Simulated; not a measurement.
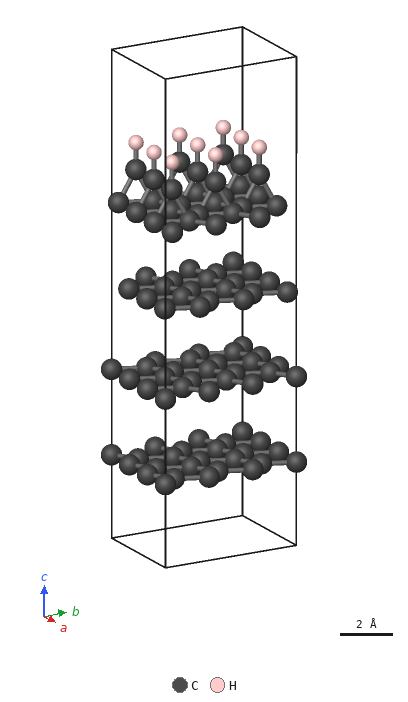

Figure 1. The structure (ball-and-stick view of the 3 × 3 repeat of the cell, with the vacuum cut short, seen slightly off an axis). An atom can appear more than once, as a periodic image.

**Single-point calculation, with input and output: C₉H**

System: C₉H (slab, 10 atoms in the cell).
Method: DFT, PBE, dispersion d3bj, plane waves, PAW, no spin polarisation.

The structure derives from an entry of the Crystallography Open Database.

## Input
```yaml
crystal:
  lattice:
    - [2.4649796696, 0.0, 0.0]
    - [-1.2324898348, 2.1347350137, 0.0]
    - [0.0, 0.0, 30.2076501055]
  atoms:
    - { symbol: C, position: [0.0, 0.0, 0.2813856823] }
    - { symbol: C, position: [0.6666666666, 0.3333333333, 0.2813856745] }
    - { symbol: C, position: [0.0, 0.0, 0.3929208932] }
    - { symbol: C, position: [0.3333333334, 0.6666666667, 0.3929208853] }
    - { symbol: C, position: [-0.0872513143, -0.1745026286, 0.5038058969] }
    - { symbol: C, position: [0.579536035, 0.1590720699, 0.5038240376] }
    - { symbol: C, position: [0.0659017279, 0.1318034557, 0.610100895] }
    - { symbol: C, position: [0.39660089, 0.79320178, 0.6100398] }
    - { symbol: C, position: [0.2314557538, 0.4629115076, 0.6520365698] }
    - { symbol: H, position: [0.2324998907, 0.4649997815, 0.687317931] }
basis:
  ecutwfc: 420
kpoints:
  mp_grid: { grid: [12, 12, 1] }
hamiltonian:
  xc: pbe
  dispersion: d3bj
scf:
  occupations: { method: gaussian, width: 0.1 }
  n_extra_bands: 32
output:
  forces: true
  eigenvalues: true
efield:
  axis: 3
  dipole_correction: true
  ramp_width: 0.04
```

Run as:
```bash
dft run input.yaml --threads 2 --pin off --max-ram 5120MiB --backend cpu --events-out ev --progress --plain --runs-dir out
```

## Log
```
scf.n_extra_bands = 32 over 19 filled bands (N_el = 37.0): the run solves 51 bands
Engine: dft, x86_64-unknown-linux-gnu
Pseudopotentials: kind: paw
Pseudopotential: C, paw, valence charge 4, recommended cutoff 420 eV (normal), C.paw
Pseudopotential: H, paw, valence charge 1, recommended cutoff 420 eV (normal), H.paw
Functional definition: PBE
  parameter kappa = 0.804
  parameter beta = 0.06672455060314922
  exchange = pbe_x(kappa = kappa, mu = beta*pi^2/3)
  correlation = pbe_c(beta = beta)
Crystal: 10 atoms, lattice volume = 158.955 Å³
Basis set: ecut = 420 eV, 2999 PW (Γ), exchange–correlation on 36×36×432 points (8 copies of the dense FFT grid, shifted against one another)
Bands: 51, of which v1, the nominal top of the filled ones, is band 19 counted from 1 (18 counted from 0)
Symmetry: 2 space group operations
Space group: Cm (ITA 8), of the structure as read, at distance tolerance 5.4e-5 Å
k-points: 43 of 144 (time reversal used)
Non-local potential: C, projectors of the file, l = 0: 2, l = 1: 2, l = 2: 1
Non-local potential: H, projectors of the file, l = 0: 2, l = 1: 1
PAW form: soft (Blöchl's): semilocal exchange-correlation on the pseudo side does not see the compensation charge
PAW one-centre angular grid: C, 110 points (default); XC on 64 Gauss nodes
PAW one-centre angular grid: H, 110 points (default); XC on 64 Gauss nodes
Initial density: superposition of atomic densities (neutral atoms: chi_scale 0, normalization atom), corrected by the library's trained network
Initial wavefunctions: pseudopotential atomic-orbital guess
Functional: x = pbe(κ = 0.804, μ = 0.2195149727645171), c = pbe(β = 0.06672455060314922)
SCF iter   1: F=—  HF=-2270.250998 eV  |F-HF|=—  |Δ(HF+E_count)|=         —  Δρ=1.32e-2  dr2=6.25e-1  ethr=1.77e-3  p=-0.002 e·Å  D=-2.25e-3 V/Å  ΔV_dip=0.07 eV  dr2_dipole=3.21e-1  V_vac-E_F(+/−)=3.94/3.87 eV  ⟨swp⟩=6.4  Hψ=10986  notcnv=0  defer=640
efield: sawtooth ramp at fractional position 0.9644 (placed from the atoms, in the widest stretch of the axis that holds none; the zero of the levels goes with the place), width 0.0400; the density the first Hamiltonian is built on has a dipole p = -0.002 e·Å; the dipole correction subtracts the counter field D = -2.25e-3 V/Å, which shifts the + side's vacuum level by +0.07 eV against the − side's; the planar-averaged density in the ramp window peaks in size at 2.0e-5 e/Å³
preconditioner: auto → LDOS  [insulator: Δε(μ)=0.104 eV  Ē_g=20.368 eV  σ=0.100 eV  W_gap=0.52  n_scr=20 (ndim 8)  ℏωp=17.9 eV  f_vac=0.506  D(μ)=0.39/eV (n_scr^D=6)  ε∞_Penn≈1.8  β→1.0]
SCF iter   2: F=—  HF=-2271.272865 eV  |F-HF|=—  |Δ(HF+E_count)|=    1.02e0  Δρ=2.12e-2  dr2=2.87e1  ethr=1.69e-3  p=0.221 e·Å  D=2.51e-1 V/Å  ΔV_dip=-7.59 eV  dr2_dipole=3.30e1  V_vac-E_F(+/−)=-1.24/6.34 eV  ⟨swp⟩=3.0  Hψ=3518  notcnv=0  defer=1118  recentre
SCF iter   3: F=—  HF=-2270.213848 eV  |F-HF|=—  |Δ(HF+E_count)|=    1.06e0  Δρ=9.71e-3  dr2=4.72e-1  ethr=1.69e-3  p=0.007 e·Å  D=7.71e-3 V/Å  ΔV_dip=-0.23 eV  dr2_dipole=2.71e-1  V_vac-E_F(+/−)=3.66/3.90 eV  ⟨swp⟩=2.7  Hψ=3173  notcnv=0  defer=962
SCF iter   4: F=—  HF=-2270.176576 eV  |F-HF|=—  |Δ(HF+E_count)|=   3.73e-2  Δρ=6.88e-3  dr2=1.96e-1  ethr=1.28e-3  p=0.002 e·Å  D=2.18e-3 V/Å  ΔV_dip=-0.07 eV  dr2_dipole=1.23e-1  V_vac-E_F(+/−)=4.07/4.14 eV  ⟨swp⟩=1.8  Hψ=2630  notcnv=0  defer=1011
SCF iter   5: F=—  HF=-2270.145354 eV  |F-HF|=—  |Δ(HF+E_count)|=   3.12e-2  Δρ=2.06e-3  dr2=4.71e-2  ethr=5.29e-4  p=0.021 e·Å  D=2.44e-2 V/Å  ΔV_dip=-0.74 eV  dr2_dipole=5.78e-4  V_vac-E_F(+/−)=3.66/4.40 eV  ⟨swp⟩=2.5  Hψ=2004  notcnv=0  defer=1056
SCF iter   6: F=—  HF=-2270.139855 eV  |F-HF|=—  |Δ(HF+E_count)|=   5.50e-3  Δρ=1.33e-3  dr2=3.94e-2  ethr=1.27e-4  p=0.033 e·Å  D=3.73e-2 V/Å  ΔV_dip=-1.13 eV  dr2_dipole=4.60e-2  V_vac-E_F(+/−)=3.03/4.17 eV  ⟨swp⟩=2.0  Hψ=2330  notcnv=0  defer=1086
SCF iter   7: F=—  HF=-2270.138899 eV  |F-HF|=—  |Δ(HF+E_count)|=   9.57e-4  Δρ=1.11e-3  dr2=3.41e-2  ethr=1.07e-4  p=0.036 e·Å  D=4.15e-2 V/Å  ΔV_dip=-1.25 eV  dr2_dipole=4.11e-2  V_vac-E_F(+/−)=2.90/4.16 eV  ⟨swp⟩=1.8  Hψ=1577  notcnv=0  defer=1081
SCF iter   8: F=—  HF=-2270.137316 eV  |F-HF|=—  |Δ(HF+E_count)|=   1.58e-3  Δρ=1.26e-3  dr2=3.03e-2  ethr=9.23e-5  p=0.042 e·Å  D=4.81e-2 V/Å  ΔV_dip=-1.45 eV  dr2_dipole=3.52e-2  V_vac-E_F(+/−)=2.73/4.19 eV  ⟨swp⟩=1.4  Hψ=1104  notcnv=0  defer=1081
SCF iter   9: F=—  HF=-2270.135212 eV  |F-HF|=—  |Δ(HF+E_count)|=   2.10e-3  Δρ=5.65e-4  dr2=1.14e-2  ethr=8.18e-5  p=0.048 e·Å  D=5.46e-2 V/Å  ΔV_dip=-1.65 eV  dr2_dipole=1.56e-2  V_vac-E_F(+/−)=2.59/4.24 eV  ⟨swp⟩=1.4  Hψ=1080  notcnv=0  defer=1081
SCF iter  10: F=—  HF=-2270.133131 eV  |F-HF|=—  |Δ(HF+E_count)|=   2.08e-3  Δρ=4.38e-4  dr2=3.76e-3  ethr=3.09e-5  p=0.059 e·Å  D=6.76e-2 V/Å  ΔV_dip=-2.04 eV  dr2_dipole=8.34e-5  V_vac-E_F(+/−)=2.26/4.30 eV  ⟨swp⟩=1.5  Hψ=1152  notcnv=0  defer=1081
SCF iter  11: F=—  HF=-2270.132394 eV  |F-HF|=—  |Δ(HF+E_count)|=   7.37e-4  Δρ=6.69e-4  dr2=9.52e-3  ethr=1.01e-5  p=0.081 e·Å  D=9.23e-2 V/Å  ΔV_dip=-2.79 eV  dr2_dipole=6.49e-3  V_vac-E_F(+/−)=1.45/4.24 eV  ⟨swp⟩=2.1  Hψ=1421  notcnv=0  defer=1080  recentre
SCF iter  12: F=—  HF=-2270.132230 eV  |F-HF|=—  |Δ(HF+E_count)|=   1.64e-4  Δρ=2.08e-4  dr2=6.64e-4  ethr=1.01e-5  p=0.073 e·Å  D=8.35e-2 V/Å  ΔV_dip=-2.52 eV  dr2_dipole=7.25e-5  V_vac-E_F(+/−)=1.76/4.28 eV  ⟨swp⟩=1.8  Hψ=2511  notcnv=0  defer=1083
SCF iter  13: F=—  HF=-2270.132151 eV  |F-HF|=—  |Δ(HF+E_count)|=   7.92e-5  Δρ=6.64e-5  dr2=5.61e-5  ethr=1.80e-6  p=0.083 e·Å  D=9.39e-2 V/Å  ΔV_dip=-2.84 eV  dr2_dipole=1.03e-6  V_vac-E_F(+/−)=1.45/4.28 eV  ⟨swp⟩=2.0  Hψ=1434  notcnv=0  defer=1083
SCF iter  14: F=—  HF=-2270.132221 eV  |F-HF|=—  |Δ(HF+E_count)|=   7.00e-5  Δρ=3.95e-5  dr2=1.02e-5  ethr=1.52e-7  p=0.085 e·Å  D=9.71e-2 V/Å  ΔV_dip=-2.93 eV  dr2_dipole=2.04e-6  V_vac-E_F(+/−)=1.35/4.28 eV  ⟨swp⟩=2.0  Hψ=1642  notcnv=0  defer=1083
SCF iter  15: F=—  HF=-2270.132225 eV  |F-HF|=—  |Δ(HF+E_count)|=   4.63e-6  Δρ=1.17e-5  dr2=3.98e-7  ethr=2.74e-8  p=0.086 e·Å  D=9.75e-2 V/Å  ΔV_dip=-2.95 eV  dr2_dipole=4.60e-9  V_vac-E_F(+/−)=1.34/4.28 eV  ⟨swp⟩=1.2  Hψ=1507  notcnv=0  defer=1081
iter 16 met the thresholds in force, and the SCF goes on: an eigenvalue changes by 28.93 meV, over its tolerance of 10.00 meV (output.eigenvalues, Limitations)
SCF iter  16: F=-2270.132226 eV  HF=-2270.132226 eV  |F-HF|=1.64e-7  |Δ(HF+E_count)|=   1.42e-7  Δρ=6.25e-6  dr2=6.10e-8  ethr=2.70e-10  p=0.086 e·Å  D=9.77e-2 V/Å  ΔV_dip=-2.95 eV  dr2_dipole=9.97e-11  V_vac-E_F(+/−)=1.33/4.28 eV  ⟨swp⟩=19.5  Hψ=20340  notcnv=0
iter 17 met the thresholds in force, and the SCF goes on: an eigenvalue changes by 15.32 meV, over its tolerance of 10.00 meV (output.eigenvalues, Limitations)
SCF iter  17: F=-2270.132226 eV  HF=-2270.132226 eV  |F-HF|=7.07e-8  |Δ(HF+E_count)|=   1.07e-7  Δρ=2.75e-6  dr2=2.03e-8  ethr=1.65e-10  p=0.086 e·Å  D=9.77e-2 V/Å  ΔV_dip=-2.95 eV  dr2_dipole=6.55e-9  V_vac-E_F(+/−)=1.33/4.28 eV  ⟨swp⟩=7.4  Hψ=10555  notcnv=0
Mixer restart at iter 17: flushing history
SCF iter  18: F=-2270.132177 eV  HF=-2270.132226 eV  |F-HF|=4.94e-5  |Δ(HF+E_count)|=   8.01e-7  Δρ=2.50e-5  dr2=3.09e-5  ethr=5.49e-11  p=0.086 e·Å  D=9.76e-2 V/Å  ΔV_dip=-2.95 eV  dr2_dipole=1.87e-5  V_vac-E_F(+/−)=1.33/4.28 eV  ⟨swp⟩=3.0  Hψ=1994  notcnv=0  κ⁻¹=1.0e0(r=1)
SCF iter  19: F=-2270.132225 eV  HF=-2270.132226 eV  |F-HF|=4.22e-7  |Δ(HF+E_count)|=   6.80e-7  Δρ=6.13e-6  dr2=3.48e-7  ethr=5.49e-11  p=0.086 e·Å  D=9.76e-2 V/Å  ΔV_dip=-2.95 eV  dr2_dipole=8.81e-8  V_vac-E_F(+/−)=1.33/4.28 eV  ⟨swp⟩=3.0  Hψ=1888  notcnv=0  κ⁻¹=1.4e-3(r=2)
SCF iter  20: F=-2270.132226 eV  HF=-2270.132226 eV  |F-HF|=7.25e-8  |Δ(HF+E_count)|=   2.25e-8  Δρ=2.03e-6  dr2=7.43e-8  ethr=5.49e-11  p=0.086 e·Å  D=9.76e-2 V/Å  ΔV_dip=-2.95 eV  dr2_dipole=5.39e-10  V_vac-E_F(+/−)=1.33/4.28 eV  ⟨swp⟩=8.5  Hψ=10309  notcnv=0
SCF 1 converged in 20 iterations: F = -2270.132226 eV  dr2 = 7.43e-8
  greatest PAW one-centre occupation: 0.680 electrons in one spin orbital (limit 2), on the C atom at site 7 (counted from 0), in its partial waves of l = 0
SCF converged after 20 iterations
an eigenvalue changed by more than its tolerance at an iteration that met the thresholds in force, so the SCF went on 2 times, its first undamped step at iteration 17: the last check found none over its tolerance
Free energy (F): -2270.132226 eV
Harris-Foulkes:  -2270.132226 eV  (|F-HF|=7.25e-8)
Internal energy: -2270.123594 eV  (E = F + TS)
E sigma→0 (E₀):  -2270.127910 eV
Entropy (-TS):   -0.008632 eV (-0.863 meV/atom)
Fermi energy:    2.463385 eV
Dipole field:    D = 0.097680 V/Å  (p = 0.085806 e·Å, saw-weighted, corrected)
Work function:   Φ+ = 1.3308 eV   Φ− = 4.2815 eV
Levels:          The Fermi level and band energies are counted from a zero that moves with the ramp; work functions are not
--- Per-component energies (eV) ---
  E_band       = -261.296470
  E_kinetic    = 847.751299
  E_local      = -34809.900058  (includes V_loc(G=0)·N_el)
  E_nonlocal   = 249.369717
  E_hartree    = 17032.534790
  E_xc         = -444.736385
  E_vxc        = -551.550282  (∫ρ·V_xc dr)
  E_paw        = -895.492278  (= ΣΔE_a)
  E_vpaw       = -62.949828  (= ΣTr[D̂ρ^β])
  E_aug_tail   = -0.001257  (compensation charges beyond the density's cutoff)
  E_efield     = 0.004191  (sawtooth field / dipole correction)
  E_vefield    = 0.952656  (∫n·V_field dr)
  E_ewald      = 15751.668266
  E_disp       = -1.321878  (pairwise vdW)
  E_smearing   = -0.008632  (= −TS)
  E_closure    = -0.000000  (closes the sum)
  Σ components = -2270.132226   (vs F -2270.132226, Δ=0.00e0)
--- Forces (eV/Å), atoms counted from 1 ---
  atom   1  C      0.00000000     0.00026375     0.01156445
  atom   2  C      0.00000000     0.00037068    -0.01121607
  atom   3  C      0.00000000     0.02158266    -0.01424186
  atom   4  C      0.00000000    -0.02748778     0.00454808
  atom   5  C      0.00000000     0.00258233     0.00626998
  atom   6  C      0.00000000     0.00062880     0.00456807
  atom   7  C      0.00000000     0.01118306    -0.01181441
  atom   8  C      0.00000000    -0.00573355    -0.00164812
  atom   9  C      0.00000000    -0.00565810    -0.01135023
  atom  10  H      0.00000000     0.00226922     0.02325880
  max |Σ_I F_I| component: 6.13e-5 eV/Å
--- Band table (eV; the first three rows and the last of 43) ---
  k-point 0: bands = ["-20.9972", "-17.4405", "-17.1489", "-16.9985", "-11.9954", "-8.1425", "-5.9474", "-5.3176", "-4.5463", "-3.0237", "-1.9261", "-0.9194", "-0.9049", "-0.6195", "-0.6190", "-0.5592", "-0.5592", "2.4732", "2.6401", "4.1619", "4.1854", "5.3964", "6.0276", "6.7412", "7.2401", "8.2763", "8.5181", "9.5796", "10.1626", "10.4319", "10.4465", "10.4656", "10.7538", "10.7566", "10.8216", "10.8217", "11.5418", "12.0203", "12.8497", "13.4717", "13.6270", "13.8117", "13.9326", "14.4301", "14.5997", "14.8830", "14.9981", "15.8903", "17.5908", "18.0142", "18.6524"]
  k-point 1: bands = ["-20.8315", "-17.2760", "-16.9844", "-16.8353", "-11.8293", "-8.0337", "-5.7534", "-5.1291", "-4.3630", "-3.7843", "-2.4271", "-1.5721", "-1.2723", "-1.2455", "-1.2107", "-0.9595", "-0.8982", "2.5608", "2.8574", "4.3855", "4.6500", "5.6075", "6.2467", "6.9113", "7.4492", "8.4865", "8.6305", "9.3902", "10.3747", "10.5091", "10.6187", "10.8255", "10.9072", "11.1409", "11.4507", "11.5159", "11.7274", "12.1960", "12.9086", "12.9623", "13.2405", "13.2819", "13.3794", "14.4726", "14.8993", "15.1805", "15.3034", "15.8853", "17.2296", "18.3671", "19.2959"]
  k-point 2: bands = ["-20.3367", "-16.7841", "-16.4927", "-16.3472", "-11.3416", "-7.8656", "-5.5137", "-5.0910", "-4.5115", "-3.7797", "-3.4786", "-3.2137", "-2.9156", "-2.8484", "-2.0424", "-1.7551", "-1.6922", "2.2221", "3.4915", "5.0529", "5.3981", "6.2104", "6.8963", "7.3234", "8.0761", "8.7024", "9.1057", "9.4698", "10.4449", "10.7102", "10.8040", "10.9551", "11.0651", "11.4267", "11.7163", "11.9046", "12.2035", "12.5533", "12.8924", "12.9867", "13.2893", "13.3540", "13.5367", "14.6451", "15.8506", "16.0430", "16.1304", "16.3000", "17.1710", "18.8450", "20.4271"]
  k-point 42: bands = ["-17.0317", "-13.1433", "-12.8522", "-12.7333", "-10.3272", "-10.0866", "-8.4202", "-8.1234", "-8.0533", "-7.9716", "-6.8524", "-6.5493", "-6.4834", "-4.1755", "-1.0596", "-0.9326", "-0.4479", "0.1369", "0.3734", "4.7249", "5.1905", "5.4546", "8.1295", "8.6783", "9.8275", "10.3969", "11.6205", "11.8621", "12.1679", "12.8425", "13.2450", "13.3896", "13.6266", "13.8351", "14.1629", "14.3128", "14.5634", "14.7302", "14.8578", "15.1475", "15.1670", "15.3913", "15.6539", "16.3016", "16.9709", "17.3617", "17.8506", "18.3838", "18.6438", "18.7433", "19.5334"]
```

## Results in brief

- outcome: converged
- electrons treated: 37
- free energy: −2270.1322 eV
- Fermi energy: 2.463 eV
- gap on the k-point mesh: none (metallic)
- largest force (length of the vector): 0.028 eV/Å
- hardware: 2 threads of AMD EPYC (Zen 3), 32 GiB of memory available, shared host
- wall time: 19 s (CPU time 37 s)
- peak memory: 0.6 GiB

Settings chosen away from the usual ones: scf.n_extra_bands set to 32.
